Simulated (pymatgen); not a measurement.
# Ca₃Mn₂Si₃O₁₂ seen with X-rays and with neutrons

Ca₃Mn₂Si₃O₁₂ in the tetragonal space group I4₁/acd; a = 12.048 Å and c = 12.584 Å (computed by DFT). The two patterns below are simulations from the same structure, for Co Kα radiation (1.7903 Å) and neutrons of 2.52 Å (without magnetic scattering). The axis d doesn’t depend on the wavelength, so lines of the same planes stand at the same place.

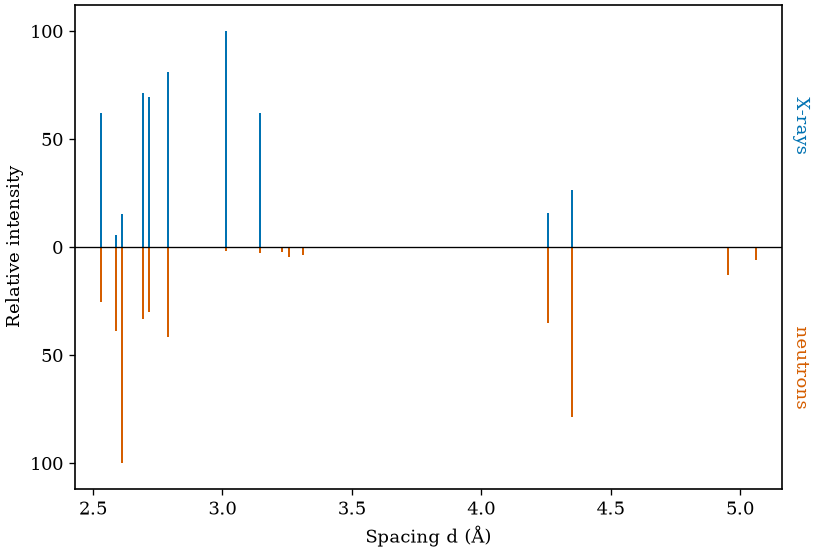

In the range that both cover, (400) (d = 3.012 Å) is the strongest line with X-rays and (323) (d = 2.614 Å) with neutrons. (323) goes from 15 % with X-rays to 100 % with neutrons. (400) goes from 100 % with X-rays to 2 % with neutrons. X-rays scatter from electrons, so Mn with 25 of them outweighs O with 8, and the atoms' scattering falls off towards small d. Neutrons scatter from nuclei, without such a fall-off, and with scattering lengths that have nothing to do with the number of electrons: −3.7 fm for Mn, 4.7 fm for Ca, 4.1 fm for Si and 5.8 fm for O. The negative sign of Mn means a phase opposite to that of the other nuclei. The X-ray pattern was computed with the atoms at rest, the neutron pattern with B factors of 1.3 to 2.4 Å². Both patterns are scaled to their strongest line in the range shown; lines under about 1 % are missing. Whether Ca₃Mn₂Si₃O₁₂ takes this structure at room conditions isn't tested here.

Wall times of the underlying runs (pymatgen, Ca3Mn2Si3O12), all on 1 thread of Arm Neoverse N1, shared host:

| run | wall time |
| --- | --- |
| X-ray powder pattern | 2.4 s |
| neutron powder pattern | 2.6 s |
